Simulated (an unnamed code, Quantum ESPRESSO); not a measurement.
## Mo: heat capacity C_V against temperature, fitted and tested on a withheld row

System: Mo, 1 Mo in the cell, space group Im-3m. Cell as run: a = 2.736, b = 2.736, c = 2.736 Å, angles 109.5, 109.5, 109.5°, 1 atoms.

Method: DFT PBE, scalar-relativistic, plane waves, PseudoDojo norm-conserving pseudopotentials (Quantum ESPRESSO 7.5). Settings shared by all rows: cutoff 72 Ry, 16×16×16 k-mesh, Marzari-Vanderbilt occupations, smearing width 0.02 Ry, 4×4×4 q-mesh, acoustic sum rule “crystal”, DOS mesh 20×20×20. λ is 0.51 by Gaussian broadening on the dense mesh and 0.43 by the unnamed code's sums without a broadening; neither is converged in the meshes. These are harmonic frequencies at zero temperature: anharmonic shifts and linewidths and thermal expansion are left out. The relaxation ran at 72 Ry, under the 80 Ry recommended for these files; the stress of so short a basis can leave the cell about one per cent too small. The cutoff lies under the value recommended for these files.

Harmonic thermodynamic functions per atom, summed over the density of states scaled to three modes an atom; melting is ignored.

Results; the value marked ? is withheld:

| temperature (K) | heat capacity C_V (J/mol-atom/K) |
| --- | --- |
| 0 | 0.00 |
| 50 | 4.01 |
| 100 | 13.96 |
| 200 | 21.31 |
| 300 | 23.23 |
| 400 | 23.96 |
| 500 | ? |
| 600 | 24.50 |
| 700 | 24.62 |
| 800 | 24.69 |
| 900 | 24.74 |
| 1000 | 24.78 |

What heat capacity C_V should the row at temperature = 500 K hold? Fit a suitable law to the other rows.

**Law.** At high temperature the harmonic heat capacity approaches 3R as C_V = 3R (1 − Θ²/20T² + b/T⁴), a parabola in 1/T², with Θ the second-moment Debye temperature. Only rows above 0.85 × 3R are used. In symbols, C_V = c0 + c1 w + c2 w², w = 10⁴/T², with heat capacity C_V in J/mol-atom/K.

**Fit.** Least squares on 8 rows gives c0 = 24.9409, c1 = -16.0834 and c2 = 6.2372.

| temperature (K) | w | computed | fit | computed − fit |
| --- | --- | --- | --- | --- |
| 200 | 0.25 | 21.31 | 21.310 | 0.000 |
| 300 | 0.11111 | 23.23 | 23.231 | -0.001 |
| 400 | 0.0625 | 23.96 | 23.960 | 0.000 |
| 600 | 0.027778 | 24.50 | 24.499 | 0.001 |
| 700 | 0.020408 | 24.62 | 24.615 | 0.005 |
| 800 | 0.015625 | 24.69 | 24.691 | -0.001 |
| 900 | 0.012346 | 24.74 | 24.743 | -0.003 |
| 1000 | 0.01 | 24.78 | 24.781 | -0.001 |

The intercept, 24.94, stands against 3R = 24.94 J/(mol K). From the linear term, Θ = √(−20 × 10⁴ c1 / c0) = 359 K.

**Prediction.** At temperature = 500 K, w = 0.04, so the law predicts 24.308 J/mol-atom/K. The computed value is 24.31 J/mol-atom/K, within one unit of its last digit of the prediction. The row lies between fitted rows, so this is an interpolation. The miss is of the size of the rounding of the printed values.

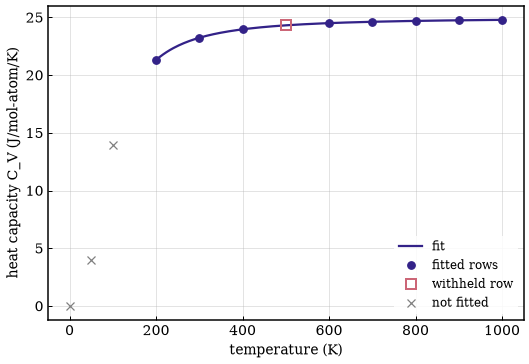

The rows, the fitted law and the withheld row.

Measured cost of this study's runs, whether or not they are used above (PBE, Mo, 1 atom, k-mesh 16×16×16, cutoff 72 Ry, q-mesh 4×4×4), on shared hosts:

| program | run | hardware | wall time |
| --- | --- | --- | --- |
| Quantum ESPRESSO's ph.x | phonons by linear response | 8 MPI ranks of Intel Xeon at 2.70GHz | 35 min |
| Quantum ESPRESSO's matdyn.x | phonon density of states, Eliashberg function | 1 thread of Intel Xeon at 2.70GHz | 59 s |

Each time is that of one step. Some steps read the files of earlier runs, which need not all be listed here.

[Hosts, paths, dates, database ids (printed as entryN), source tags and the programs' standing remarks are cut or masked in the printed files.]
